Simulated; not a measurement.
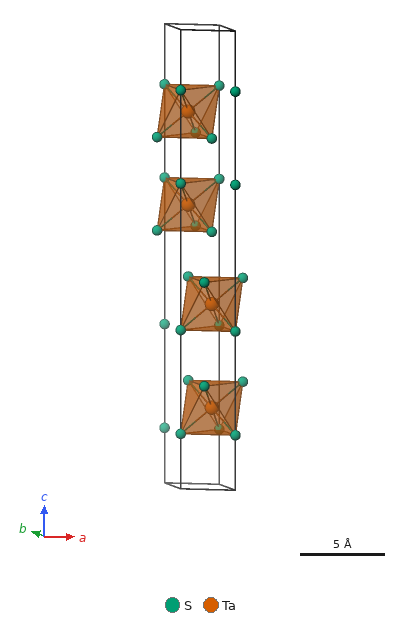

*The structure as given in the input (polyhedral view of the cell of the calculation, with the vacuum cut short, seen slightly off an axis; polyhedra are completed across the faces of the cell). An atom can appear more than once, as a periodic image.*

# Single-point calculation, with input and output: TaS$_{2}$

- system: TaS$_{2}$ (slab, 12 atoms in the cell)
- method: DFT LDA, scalar-relativistic, plane waves, PAW, no spin polarisation

The structure derives from a Materials Project entry. It belongs to a series of runs on one base structure; here: clean surface.

**The program's output**
```
Engine: dft, aarch64-unknown-linux-gnu
Pseudopotentials: kind: paw
Pseudopotential: S, paw, valence charge 6, recommended cutoff 420 eV (normal), S.paw
Pseudopotential: Ta, paw, valence charge 13, recommended cutoff 420 eV (normal), Ta.paw
Functional definition: SPW92
  exchange = slater_x
  correlation = pw_c
Crystal: 12 atoms, lattice volume = 385.802 Å³
Basis set: ecut = 420 eV, 7571 PW (Γ)
Bands: 62, of which v1, the nominal top of the filled ones, is band 50 counted from 1 (49 counted from 0)
Symmetry: 6 space group operations
Space group: P3m1 (ITA 156), of the structure as read, at distance tolerance 7.3e-5 Å
k-points: 37 of 324 (time reversal used)
Non-local potential: S, projectors of the file, l = 0: 2, l = 1: 2, l = 2: 2
Non-local potential: Ta, projectors of the file, l = 0: 3, l = 1: 2, l = 2: 2, l = 3: 1
PAW form: soft (Blöchl's): semilocal exchange-correlation on the pseudo side does not see the compensation charge
PAW frozen core: S, regenerated for the run's functional, and the local potential with it (the file was generated under x = pbe(κ = 0.804, μ = 0.2195149727645171), c = pbe(β = 0.06672455060314922))
PAW frozen core: Ta, regenerated for the run's functional, and the local potential with it (the file was generated under x = pbe(κ = 0.804, μ = 0.2195149727645171), c = pbe(β = 0.06672455060314922))
PAW one-centre angular grid: S, 110 points (default); XC on 64 Gauss nodes
PAW one-centre angular grid: Ta, 590 points (default); XC on 64 Gauss nodes
Initial density: read from a saved state, or passed on in memory by an earlier SCF of this step, an earlier step, the calling program or the single point that the run made first
Stability of the state it starts from, as read at its close in the unpolarized treatment: not read negative (Ritz values of 1 − χ₀K, real part plus size of imaginary part, from 1.0 to 1.2, by its mixing steps under the symmetry group of the SCF that read it)
Initial wavefunctions: pseudopotential atomic-orbital guess
Functional: x = slater, c = lda
iter 1 solved again at ethr=7.82e-5 eV; its pass at ethr=3.10e-3 eV (dr2=7.82e-2 eV) is discarded
SCF iter   1: F=—  HF=-45699.520338 eV  |F-HF|=—  |Δ(HF+E_count)|=         —  Δρ=6.67e-4  dr2=8.01e-2  ethr=7.82e-5  p=0.001 e·Å  D=5.56e-4 V/Å  ΔV_dip=-0.02 eV  dr2_dipole=5.78e-2  V_vac-E_F(+/−)=5.35/5.37 eV  ⟨swp⟩=3.1  Hψ=13789  notcnv=0
efield: sawtooth ramp at fractional position 0.9800 (handed on by an earlier solve), width 0.0400; the density the first Hamiltonian is built on has a dipole p = 0.001 e·Å; the dipole correction subtracts the counter field D = 5.56e-4 V/Å, which shifts the + side's vacuum level by -0.02 eV against the − side's; the planar-averaged density in the ramp window peaks in size at 3.2e-6 e/Å³
preconditioner: auto → LDOS  [metal: Δε(μ)=0.001 eV  Ē_g=7.806 eV  σ=0.050 eV  W_gap=0.02  n_scr=56 (ndim 8)  ℏωp=15.6 eV  f_vac=0.387  D(μ)=5.95/eV (n_scr^D=20)  β→1.0]
SCF iter   2: F=—  HF=-45699.519476 eV  |F-HF|=—  |Δ(HF+E_count)|=   8.62e-4  Δρ=2.46e-4  dr2=1.49e-3  ethr=7.82e-5  p=-0.001 e·Å  D=-5.76e-4 V/Å  ΔV_dip=0.02 eV  dr2_dipole=1.19e-3  V_vac-E_F(+/−)=5.35/5.33 eV  ⟨swp⟩=1.0  Hψ=2294  notcnv=0
SCF iter   3: F=—  HF=-45699.519383 eV  |F-HF|=—  |Δ(HF+E_count)|=   9.29e-5  Δρ=6.05e-5  dr2=2.87e-5  ethr=1.49e-6  p=-0.001 e·Å  D=-2.55e-4 V/Å  ΔV_dip=0.01 eV  dr2_dipole=8.92e-9  V_vac-E_F(+/−)=5.35/5.34 eV  ⟨swp⟩=2.0  Hψ=3273  notcnv=0
SCF iter   4: F=—  HF=-45699.519207 eV  |F-HF|=—  |Δ(HF+E_count)|=   1.75e-4  Δρ=1.47e-5  dr2=2.01e-6  ethr=2.87e-8  p=-0.001 e·Å  D=-2.70e-4 V/Å  ΔV_dip=0.01 eV  dr2_dipole=1.06e-7  V_vac-E_F(+/−)=5.35/5.34 eV  ⟨swp⟩=2.6  Hψ=3845  notcnv=0
SCF iter   5: F=—  HF=-45699.519208 eV  |F-HF|=—  |Δ(HF+E_count)|=   2.11e-7  Δρ=3.73e-6  dr2=2.23e-7  ethr=2.01e-9  p=-0.001 e·Å  D=-2.70e-4 V/Å  ΔV_dip=0.01 eV  dr2_dipole=1.79e-9  V_vac-E_F(+/−)=5.35/5.34 eV  ⟨swp⟩=2.0  Hψ=3546  notcnv=0
SCF iter   6: F=-45699.519208 eV  HF=-45699.519208 eV  |F-HF|=1.76e-8  |Δ(HF+E_count)|=   6.48e-9  Δρ=1.14e-6  dr2=1.98e-8  ethr=1.00e-10  p=-0.001 e·Å  D=-2.66e-4 V/Å  ΔV_dip=0.01 eV  dr2_dipole=8.22e-10  V_vac-E_F(+/−)=5.35/5.34 eV  ⟨swp⟩=24.2  Hψ=21924  notcnv=0
SCF 1 converged in 6 iterations: F = -45699.519208 eV  dr2 = 1.98e-8
  greatest PAW one-centre occupation: 1.000 electrons in one spin orbital (limit 2), on the Ta atom at site 10 (counted from 0), in its partial waves of l = 0
NSCF: frozen V_eff on 15 k-points
efield: sawtooth ramp at fractional position 0.9800 (kept from the solve that this one continues, or follows in the run), width 0.0400; the density the first Hamiltonian is built on has a dipole p = -0.001 e·Å; the dipole correction subtracts the counter field D = -2.66e-4 V/Å, which shifts the + side's vacuum level by +0.01 eV against the − side's; the planar-averaged density in the ramp window peaks in size at 3.2e-6 e/Å³
WARN: The output density's exchange-correlation potential varies sharply where the density is thin. Do not read a vacuum level from v_tot or v_xc, or from such a field of the output density. On a cell that repeats whose density bears no net charge and no dipole along the vacuum's axis use v_es (v_loc + v_h of the components); under efield.dipole_correction with no amplitude use v_es + v_field, which holds any external_charges[].barrier, or the levels of the report's work_function block, which leave it out; under a non-zero efield.amplitude the vacuum is tilted and has no level; on a cell that repeats and bears such a dipole with no correction it is tilted too, and efield.dipole_correction with no amplitude gives each side of its ramp a level where efield: is served; in a cell that repeats whose density bears a net charge (total_charge, or a fill off its count) it is curved and has none; of a slab under crystal.periodic whose density bears no net charge use v_es, which has a level on each side, short of where the two are joined; of another it falls or rises all the way out and has none; of a slab beside external_charges read slab_vacuum_level instead, which it has where they leave it neutral. The grid or the basis barely resolves most such structure, and the values can differ between equally converged runs; as a rule a tighter scf.convergence.dr2_threshold does not remove it. Where the density itself ripples (under the LDA too) a higher basis.ecutwfc lessens it. The files hold the spikes' plane waves up to the density's cutoff. Files: v_tot_of_output_density and the like, and their columns of v_z.tsv (output.write_potential); v_xc_of_output_density and the like, and their columns of v_comp_z.tsv (output.write_potential_components). Measured: with its Gaussian average of σ = 0.25 Å subtracted twice, the exchange-correlation potential is over 0.1 eV at 170 of the grid points where the equally averaged density (valence and model cores) is under 1e-3 e/Å³, and 0.422 eV at the most among them, at an averaged density of 4.1e-5 e/Å³. The input density's (outcome.potential() and, of a run that writes arrays, v_tot and v_xc) is over 0.1 eV, so measured, at 169 points of its own thin density, 0.422 eV at the most. See output.write_potential in the manual, Limitations
SCF converged after 6 iterations
Free energy (F): -45699.519208 eV
Harris-Foulkes:  -45699.519208 eV  (|F-HF|=1.76e-8)
Internal energy: -45699.511588 eV  (E = F + TS)
E sigma→0 (E₀):  -45699.515398 eV
Entropy (-TS):   -0.007620 eV (-0.635 meV/atom)
Fermi energy:    3.972613 eV
Dipole field:    D = -0.000293 V/Å  (p = -0.000625 e·Å, saw-weighted, corrected)
Work function:   Φ+ = 5.3482 eV   Φ− = 5.3368 eV
Levels:          The Fermi level and band energies are counted from a zero that moves with the ramp; work functions are not
--- Per-component energies (eV) ---
  E_band       = -1403.638886
  E_kinetic    = 2321.833393
  E_local      = -101489.196043  (includes V_loc(G=0)·N_el)
  E_nonlocal   = 315.095043
  E_hartree    = 49742.046222
  E_xc         = -1638.333478
  E_vxc        = -1519.342273  (∫ρ·V_xc dr)
  E_paw        = -37145.542564  (= ΣΔE_a)
  E_vpaw       = -516.087707  (= ΣTr[D̂ρ^β])
  E_aug_tail   = 0.000559  (compensation charges beyond the density's cutoff)
  E_efield     = 0.000000  (sawtooth field / dipole correction)
  E_vefield    = -0.011696  (∫n·V_field dr)
  E_ewald      = 42192.324089
  E_core_change = 2.261191  (= ΣΔE_core)
  E_smearing   = -0.007620  (= −TS)
  E_closure    = -0.000000  (closes the sum)
  Σ components = -45699.519208   (vs F -45699.519208, Δ=0.00e0)
--- Forces (eV/Å), atoms counted from 1 ---
  atom   1  S     -0.00000000     0.00000000     0.35091952
  atom   2  Ta    -0.00000000     0.00000000     0.01699396
  atom   3  S      0.00000000    -0.00000000    -0.24918135
  atom   4  S      0.00000000     0.00000000     0.20611994
  atom   5  Ta    -0.00000000    -0.00000000     0.00425793
  atom   6  S      0.00000000    -0.00000000    -0.33931570
  atom   7  S      0.00000000     0.00000000     0.01378418
  atom   8  Ta     0.00000000    -0.00000000    -0.01322398
  atom   9  S     -0.00000000     0.00000000     0.00610565
  atom  10  S      0.00000000     0.00000000     0.00314466
  atom  11  Ta     0.00000000    -0.00000000    -0.00467292
  atom  12  S     -0.00000000    -0.00000000     0.00412164
  max |Σ_I F_I| component: 9.46e-4 eV/Å
--- Band table (eV; the first three rows and the last of 37) ---
  k-point 0: bands = ["-64.8286", "-64.8199", "-64.7970", "-64.7944", "-31.2798", "-31.2707", "-31.2677", "-31.2677", "-31.2597", "-31.2597", "-31.2592", "-31.2559", "-31.2508", "-31.2508", "-31.2480", "-31.2480", "-10.9128", "-10.7257", "-10.6548", "-10.5850", "-9.4179", "-9.1945", "-9.0877", "-8.9315", "-2.8167", "-2.4035", "-2.0951", "-1.6769", "-0.0853", "-0.0853", "-0.0558", "-0.0558", "0.0661", "0.0661", "0.0734", "0.0734", "0.6321", "1.2211", "1.7934", "2.5127", "3.0780", "3.0780", "3.1869", "3.1869", "3.2251", "3.2251", "3.2568", "3.2568", "3.9605", "3.9605", "3.9855", "3.9855", "4.0115", "4.0115", "4.0208", "4.0208", "4.2382", "4.4850", "4.7627", "4.9863", "7.8597", "7.8597"]
  k-point 1: bands = ["-64.8282", "-64.8195", "-64.7966", "-64.7941", "-31.2783", "-31.2758", "-31.2696", "-31.2692", "-31.2678", "-31.2616", "-31.2592", "-31.2576", "-31.2563", "-31.2543", "-31.2527", "-31.2499", "-10.8668", "-10.6800", "-10.6090", "-10.5391", "-9.4094", "-9.1888", "-9.0841", "-8.9317", "-2.7624", "-2.3528", "-2.0467", "-1.6305", "-0.2842", "-0.1766", "-0.1108", "-0.0619", "-0.0567", "-0.0292", "0.0903", "0.0986", "0.8944", "1.3750", "1.8915", "2.5536", "2.6501", "2.7594", "2.7952", "2.8318", "2.8480", "2.9577", "2.9943", "3.0278", "4.0570", "4.0776", "4.1034", "4.1283", "4.1963", "4.2288", "4.2563", "4.2712", "4.3791", "4.6070", "4.8892", "5.1291", "7.6756", "7.7639"]
  k-point 2: bands = ["-64.8273", "-64.8186", "-64.7956", "-64.7931", "-31.2993", "-31.2913", "-31.2830", "-31.2801", "-31.2750", "-31.2739", "-31.2670", "-31.2648", "-31.2582", "-31.2554", "-31.2532", "-31.2498", "-10.7319", "-10.5461", "-10.4748", "-10.4047", "-9.3843", "-9.1722", "-9.0734", "-8.9324", "-2.6039", "-2.2073", "-1.9090", "-1.5006", "-0.6690", "-0.4409", "-0.3752", "-0.3087", "0.0004", "0.0422", "0.1549", "0.1659", "1.2744", "1.6282", "1.8261", "1.9570", "1.9822", "2.0299", "2.1503", "2.4624", "2.5773", "2.6138", "2.6429", "2.6496", "3.9746", "4.0322", "4.0588", "4.1066", "4.6195", "4.6446", "4.6738", "4.6835", "4.6919", "4.8959", "5.1794", "5.4531", "7.4169", "7.4719"]
  k-point 36: bands = ["-64.8159", "-64.8072", "-64.7842", "-64.7817", "-31.4514", "-31.4513", "-31.4434", "-31.4434", "-31.4377", "-31.4375", "-31.4347", "-31.4345", "-31.2226", "-31.2135", "-31.2006", "-31.1973", "-8.8498", "-8.8378", "-8.7868", "-8.7522", "-8.7409", "-8.7297", "-8.7156", "-8.7068", "-1.6985", "-1.5235", "-1.5083", "-1.4888", "-1.4474", "-1.4226", "-1.4152", "-1.2927", "-1.2751", "-1.2665", "-1.2342", "-1.1374", "0.0487", "0.0948", "0.3340", "0.4086", "0.4127", "0.4284", "0.4880", "0.5243", "0.5497", "0.5961", "0.9054", "0.9539", "5.1041", "5.1583", "5.1894", "5.2113", "5.3078", "5.4246", "5.4768", "5.5111", "5.6878", "5.7126", "5.8353", "5.8792", "7.7197", "8.0984"]
--- Band densities, each state counted as filled ---
  window                                       electrons  max residual (eV)  cut levels
  e_range: [-2, -1]                             3.228395             3.3e-9           0
  e_range: [-1, -0.5]                           1.679012             3.2e-9           0
  e_range: [-0.5, -0.25]                        0.925926             3.4e-9           0
  e_range: [-0.25, 0]                           1.382716             3.5e-9           0
  e_range: [0, 0.25]                            1.851852             3.4e-6           0
  e_range: [0.25, 0.5]                          1.450617             3.4e-6           0
  e_range: [0.5, 1]                             2.493827             3.4e-6           0
  e_range: [1, 1.5]                             3.339506             2.7e-6           0
```

**File band_densities.tsv**
```
# window	n_electrons	max_residual_ev	n_cut_levels
# fermi_ev = 3.972613
# range_zeros_ev = 3.972613
# range_zeros_ev: from where a range's energies are measured, in spin up and in spin down where the run solves two channels
e_range_-2_-1	3.228395	3.323e-9	0
e_range_-1_-0.5	1.679012	3.185e-9	0
e_range_-0.5_-0.25	0.925926	3.362e-9	0
e_range_-0.25_0	1.382716	3.528e-9	0
e_range_0_0.25	1.851852	3.357e-6	0
e_range_0.25_0.5	1.450617	3.439e-6	0
e_range_0.5_1	2.493827	3.392e-6	0
e_range_1_1.5	3.339506	2.671e-6	0
```

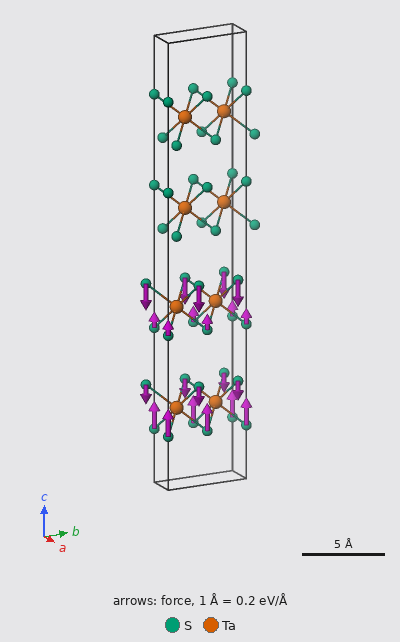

*Forces on the atoms as pink arrows (ball-and-stick view of the 1 × 2 repeat of the cell, with the vacuum cut short, seen slightly off an axis; bonded neighbours outside the cell are drawn too); the smallest are left out.*

The largest act on S1 (0.35 eV/Å); S6 (0.34 eV/Å); S3 (0.25 eV/Å); S4 (0.21 eV/Å). Atoms are counted from 1 in the order of the input and aren't labelled in the picture. The geometry is not a stationary point of this energy.

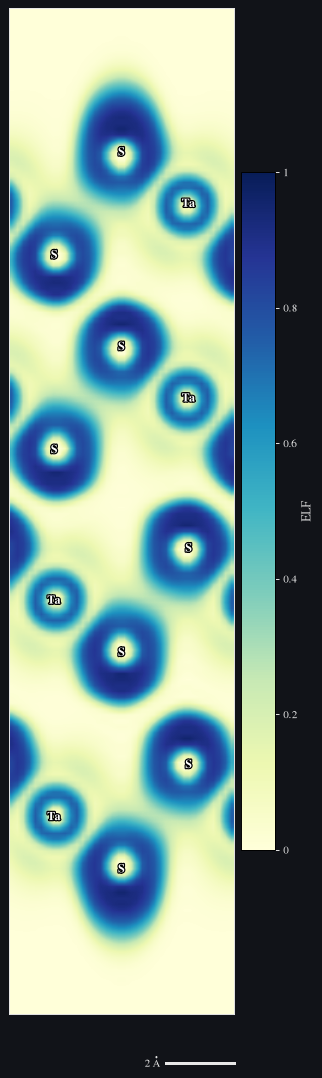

*Electron localisation function on the (110) plane of the calculation cell, a cut from vacuum to vacuum.*

The section cuts through S and Ta sites. Ta–S (2.47 Å): the ELF is about 0.40 at the midpoint; a polar contact without a shared pair, in a metal. The strong features right at Ta lie inside the PAW spheres (semicore, d or f shells) and say nothing about bonding. Core electrons are frozen (PAW), so the fields are smoothed inside the atomic spheres.

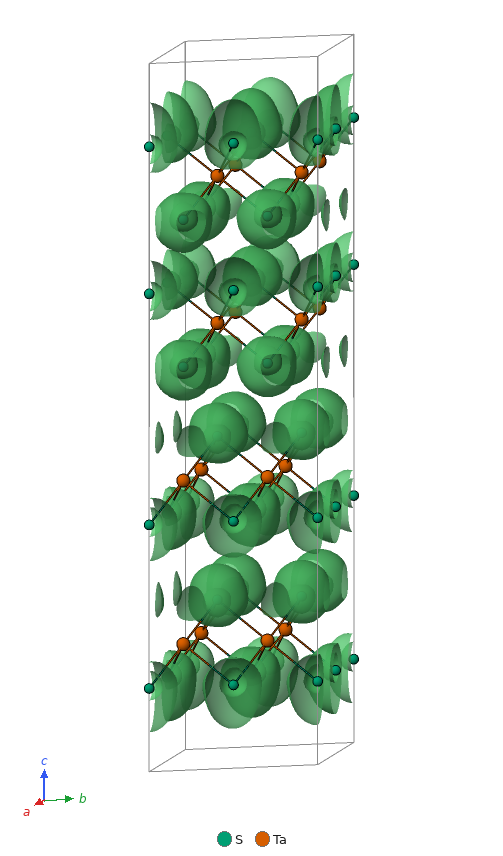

*Isosurface of the ELF at 0.7 (green), seen slightly off an axis. Core shells and regions of very low density are left out. Sticks mark near contacts.*

Values along the shortest contacts: Ta–S (2.46 Å): the ELF is about 0.40 at the midpoint; a polar contact without a shared pair, in a metal.

The run was set up as follows.

**The input**
```yaml
crystal:
  lattice:
    - [3.38181247, 0.0, 0.0]
    - [-1.69090623, 2.92873551, 0.0]
    - [0.0, 0.0, 38.9524970781]
  atoms:
    - { symbol: S, position: [0.0, 0.0, 0.2182145084] }
    - { symbol: Ta, position: [0.6666666662, 0.3333333328, 0.2571255406] }
    - { symbol: S, position: [0.3333333328, 0.6666666667, 0.2960086027] }
    - { symbol: S, position: [0.0, 0.0, 0.3796006481] }
    - { symbol: Ta, position: [0.6666666662, 0.3333333328, 0.4184837102] }
    - { symbol: S, position: [0.3333333328, 0.6666666667, 0.4573947424] }
    - { symbol: S, position: [0.6666666662, 0.3333333328, 0.5307688684] }
    - { symbol: Ta, position: [0.3333333328, 0.6666666667, 0.5691730517] }
    - { symbol: S, position: [0.0, 0.0, 0.6075465734] }
    - { symbol: S, position: [0.6666666662, 0.3333333328, 0.6759375604] }
    - { symbol: Ta, position: [0.3333333328, 0.6666666667, 0.7142729543] }
    - { symbol: S, position: [0.0, 0.0, 0.7526339886] }
basis:
  ecutwfc: 420.0
  fft_grid_basis: typed
kpoints:
  mp_grid: { grid: [18, 18, 1] }
hamiltonian:
  xc: lda
  pseudopotentials: { kind: paw }
scf:
  occupations: { method: gaussian, width: 0.05 }
output:
  forces: true
  eigenvalues: true
  band_densities:
    - { e_range: [-2.0, -1.0] }
    - { e_range: [-1.0, -0.5] }
    - { e_range: [-0.5, -0.25] }
    - { e_range: [-0.25, 0.0] }
    - { e_range: [0.0, 0.25] }
    - { e_range: [0.25, 0.5] }
    - { e_range: [0.5, 1.0] }
    - { e_range: [1.0, 1.5] }
  band_residual_tolerance: 1.0e-05
  write_potential: true
  elf: true
  write_density: true
  volumetric_format: npy
efield:
  axis: 3
  dipole_correction: true
  ramp_width: 0.04
checkpoint:
  read: start.run
  write: ck
  compress: false
  write_wavefunctions: false
  write_every: 100000
```

Launch command:
```bash
dft run input.yaml --threads 1 --pin off --max-ram 2211MiB --backend cpu --events-out ev --progress --plain --runs-dir out
```

**Key numbers**

- outcome: converged
- electrons treated: 100
- free energy: −45699.5192 eV
- work function, top face: 5.35 eV
- work function, bottom face: 5.34 eV
- Fermi energy: 3.973 eV
- gap on the k-point mesh: none (metallic)
- work function (upper face): 5.35 eV
- largest force (length of the vector): 0.351 eV/Å
- hardware: 1 thread of Arm Neoverse N1, 98 GiB of memory available, shared host
- wall time: 5.2 min
- peak memory: 0.84 GiB

**Notes**

Notes on the run: the exchange-correlation potential is rough where the density is thin. Spin–orbit coupling is left out, which matters for Ta.
